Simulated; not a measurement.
# CH₂ClF: density of states by element and shell

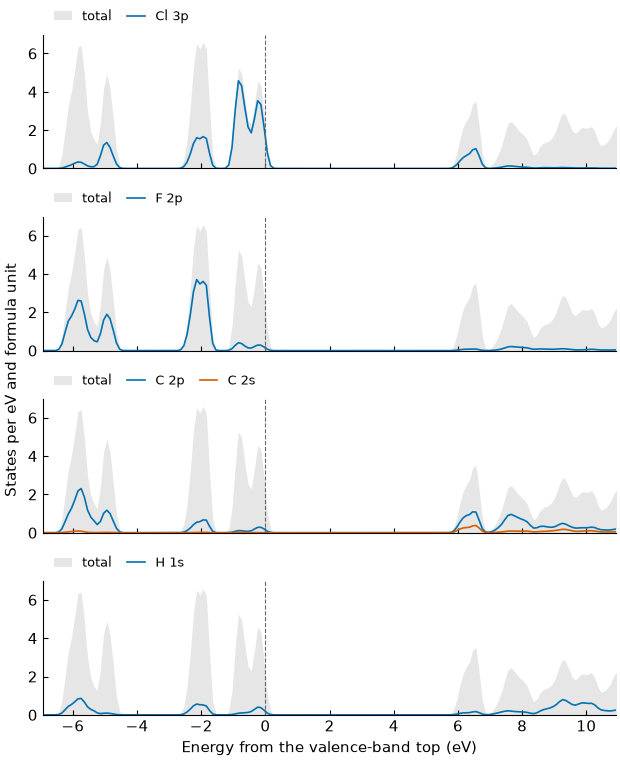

CH₂ClF (space group P2₁, No. 4); a = 5.021 Å, b = 4.148 Å, c = 6.768 Å and β = 108.2°. A PBEsol calculation by the program (a plane-wave cutoff of 420 eV and 6 × 6 × 4 k-points); the density of states was taken on 8 × 10 × 6 k-points. The curves are smoothed (Gaussian, σ = 0.1 eV). Zero is the top of the valence band.

At the top of the valence band, within 1 eV of its edge, the states are mostly Cl 3p (83 %). A gap of 5.9 eV follows; the lowest empty states (up to 1.5 eV above the edge) are a mix of C 2p (33 %), Cl 3p (26 %) and C 2s (10 %). The filled states in the plot form three groups, at least 0.8 eV from each other: 4 electrons per formula unit between −0.9 and 0.0 eV (Cl 3p leads), 4 electrons per formula unit between −2.4 and −1.7 eV (F 2p leads) and 6 electrons per formula unit between −6.3 and −4.7 eV (F 2p and C 2p lead). The tallest filled peak in the plot stands near −1.9 eV and is a mix of F 2p (56 %) and Cl 3p (25 %).

PBEsol as a rule gives too small a gap.

The run (SCF, bands and DOS, PBEsol, H2CClF, 10 atoms, k-mesh 6×6×4, cutoff 420 eV, dense mesh 8×10×6) took 34 s on 2 threads of Intel Xeon Platinum 8559C (Emerald Rapids), shared host.
